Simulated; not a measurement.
# Optical spectrum of AlN, level by level, part 2 of 2

Aim: to see which settings the spectrum of AlN depends on, and what each costs. The cell comes from an older database entry, whose edges can differ from later determinations, mostly by under a per cent.

DFT, PBE, plane-wave PAW, default files, scalar-relativistic, independent-particle optical response without local fields.

So far. Step 4 (Hybrid HSE06): Against “base functional on a coarse mesh, 7×7×4”: ε∞ goes from 4.60 to 3.86 and the least direct gap goes from 4.21 to 5.58 eV, at 92 times that run's time. Step 5 (Functional LDA): ε∞ goes from 4.65 to 4.73, the least direct gap goes from 4.21 to 4.24 eV, the onset goes from 4.38 to 4.41 eV and the main peak goes from 7.96 to 7.83 eV, at about the same cost.

The database entry behind the starting cell differs from later determinations by our own check (inner coordinate u about 0.002 short), so it need not match the best structure at ambient conditions.

In doubt: masses and optical values from hybrid runs of this build are listed as unsure, which bears on optical spectra.

## 6. Functional r2SCAN (continued)

Level of this step: DFT, r2SCAN, plane-wave PAW, default files, scalar-relativistic, independent-particle optical response without local fields.

The Im ε, E ∥ x or y has structure finer than the step of the table below, so its rows give means over 2 eV, whole bins alone (the curve runs from 0 to 20 eV). Peaks (eV: height): base run 8.0: 10.0, 10.8: 7.47, 11.8: 6.01; functional r2SCAN 8.8: 8.87, 11.7: 6.98, 12.7: 5.58.

The runs together, line E ∥ x or y. Table of Im ε, E ∥ x or y by photon energy; means over each step:

```
photon energy (eV)  base run  functional r2SCAN
                 2         0                  0
                 4     0.173            0.00111
                 6      2.75               1.04
                 8      7.71               6.54
                10      5.06               4.78
                12      5.16               5.07
                14      3.02               4.14
                16      1.23               1.87
                18     0.546              0.865
```

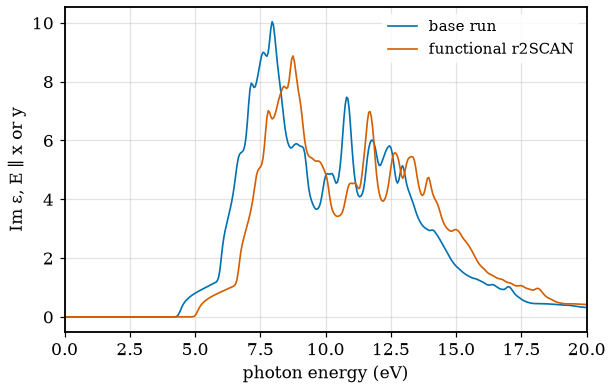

Im ε, E ∥ x or y against photon energy.

ε∞ goes from 4.65 to 4.19, the least direct gap goes from 4.21 to 4.86 eV, the onset goes from 4.38 to 5.04 eV and the main peak goes from 7.96 to 8.74 eV, at 1.3 times the base run's time.

## 7. Static response with local fields, r2SCAN

Perturbation theory gives the static response with local fields and the functional's kernel, and it needs no empty bands.

This step: DFT, r2SCAN, plane-wave PAW, default files, scalar-relativistic, static field response by perturbation theory with local fields.

Contents of input.yaml:

```yaml
crystal:
  lattice:
    - [3.113, 0.0, 0.0]
    - [-1.5565, 2.695937082, 0.0]
    - [0.0, 0.0, 4.981]
  atoms:
    - { symbol: Al, position: [0.6666666667, 0.3333333333, 0.5] }
    - { symbol: Al, position: [0.3333333333, 0.6666666667, 0.0] }
    - { symbol: "N", position: [0.6666666667, 0.3333333333, 0.88] }
    - { symbol: "N", position: [0.3333333333, 0.6666666667, 0.38] }
kpoints:
  mp_grid: { grid: [8, 8, 5] }
scf:
  occupations: { method: fixed }
hamiltonian:
  xc: r2scan
  pseudopotentials: { kind: paw }
dielectric: {}
```

Command:

```bash
$ dft run input.yaml --threads 4 --pin off --max-ram 8192MiB --backend cpu --events-out ev --progress --plain --runs-dir out
```

Numbers of over 12 decimals in the logs are rounded to 6 here.

Output:

```text
[...]
Crystal: 4 atoms, lattice volume = 41.803 Å³
Basis set: ecut = 500 eV, 1087 PW (Γ), exchange–correlation on 96×96×160 points (64 copies of the dense FFT grid, shifted against one another)
Bands: 12, of which v1, the nominal top of the filled ones, is band 8 counted from 1 (7 counted from 0)
[...]
k-points: 93 of 320 (irreducible under 2 space group operations, time reversal used)
[...]
SCF 1 converged in 9 iterations: F = -1856.968577 eV  dr2 = 3.73e-12
[...]
DFPT response loops at Γ: preconditioner auto → none (the input reference at scf.mixing.eps_inf says where Resta's filter doesn't serve); β = 0.50; Broyden in place of MSR1
[...]
Bands: 9, of which v1, the nominal top of the filled ones, is band 8 counted from 1 (7 counted from 0)
k-points: 60 of 384 (irreducible under 4 space group operations, time reversal used)
[...]
SCF 1 converged in 2 iterations: F = -1856.964251 eV  dr2 = 9.23e-8
[...]
SCF converged after 9 iterations
Free energy (F): -1856.968577 eV
[...]
Fermi energy:    6.859082 eV
[...]
ε∞ (high-frequency dielectric tensor):
[...]
solved inside a basis spanned on kpoints, on 8×8×6 k-points, its susceptibility summed on 12×12×6: ε∞ is read to err by 1.2e-2, Z* by 1.1e-2 e (field_mesh: kpoints solves on kpoints); Z* is corrected for what the basis lacks
```

Wall time 17 s (4 threads of Intel Xeon Platinum 8375C at 2.90GHz (Ice Lake), shared host); peak memory 1 GiB; 65 s of CPU time.

Numbers from this step:

```
electronic dielectric constant ε∞, mean over x, y and z (by symmetry where fewer were run) : 4.207
```

ε∞ with local fields:

```
4.15 0.00 0.00
0.00 4.15 0.00
0.00 0.00 4.32
```

Diagonal elements. Born, by row:

```
atom  Z*xx (e)  Z*yy (e)  Z*zz (e)
 Al1     2.529     2.529     2.677
 Al2     2.529     2.529     2.677
  N3    -2.529    -2.529    -2.677
  N4    -2.529    -2.529    -2.677
```

The principal values of the ε∞ with local fields are 4.15, 4.15 and 4.32.

## 8. The ladder

Missteps, static runs and runs along another axis are left out of this table.

Times are for 4 threads of Intel Xeon Platinum 8375C at 2.90GHz (Ice Lake), shared host. The runs compared:

```
no.                                                        run  electronic dielectric constant ε∞, mean over x, y and z (by symmetry where fewer were run)  least direct gap on the mesh (eV)    time  memory (GiB)
  1                                                   spectrum                                                                                       4.651                              4.213    11 s          0.81
  2  base functional on a coarse mesh, 7×7×4 (k not converged)                                                                                       4.598                              4.211  0.99 s          0.53
  3                             hybrid HSE06 (k not converged)                                                                                       3.855                              5.581    91 s          0.91
  4                                             functional LDA                                                                                       4.730                              4.239    11 s          0.82
  5                                          functional r2SCAN                                                                                       4.195                              4.859    14 s          0.94
```

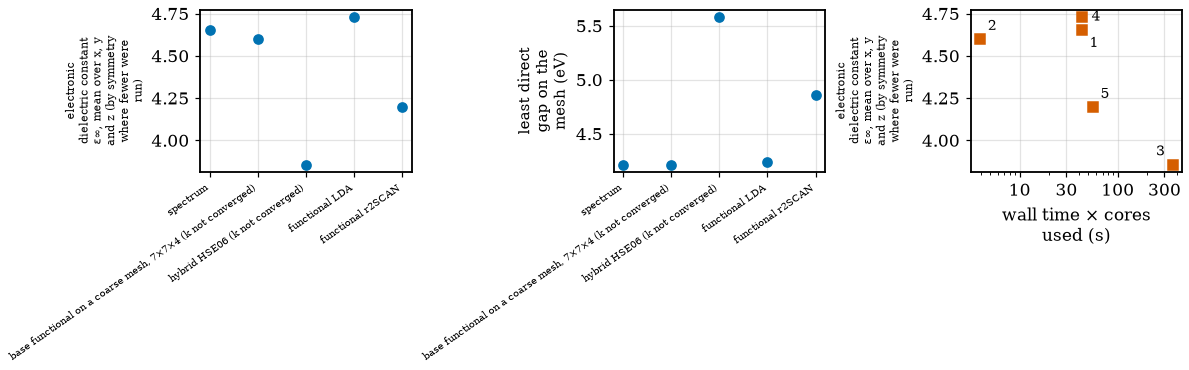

The series as plots; the last panel sets the first result against cost, with the runs numbered as in the table.

## 9. What came out

```json
{"electronic dielectric constant ε∞, mean over x, y and z (by symmetry where fewer were run) (independent particles)": "4.65", "absorption onset, first axis (α over 10⁴ cm⁻¹, or the direct gap if that lies higher)": "4.38 eV", "main peak of Im epsilon, first axis": "7.96 eV", "electronic dielectric constant ε∞, mean over x, y and z (by symmetry where fewer were run) (static response with local fields, r2SCAN)": "4.21"}
```

In words: ε∞ moves most in “hybrid HSE06, against base functional on a coarse mesh, 7×7×4” (-16 %), “functional r2SCAN” (-10 %) and “functional LDA” (+2 %). The absorption coefficient passes 10⁴ cm⁻¹ at 4.38 eV, in the ultraviolet, so the visible is passed. Across the runs of step 8 the electronic dielectric constant ε∞, mean over x, y and z (by symmetry where fewer were run) runs from 3.86 (hybrid HSE06 (k not converged)) to 4.73 (functional LDA), while the wall time spans a factor of 92. In the base spectrum excitons and phonon-assisted transitions are missing, and so are local fields; PBE gaps are as a rule too small, which pulls the onset down and ε∞ up. In the base run ε includes the program's bounded estimate of what the bands above those summed add.

[Logs are printed without paths, hosts, clocks, repeated set-up lines and the standing remarks that a program may print on its own settings, such as how far it seeks lower states.]

[Hosts, paths, dates, database ids (printed as entryN), source tags and the programs' standing remarks are cut or masked in the printed files.]
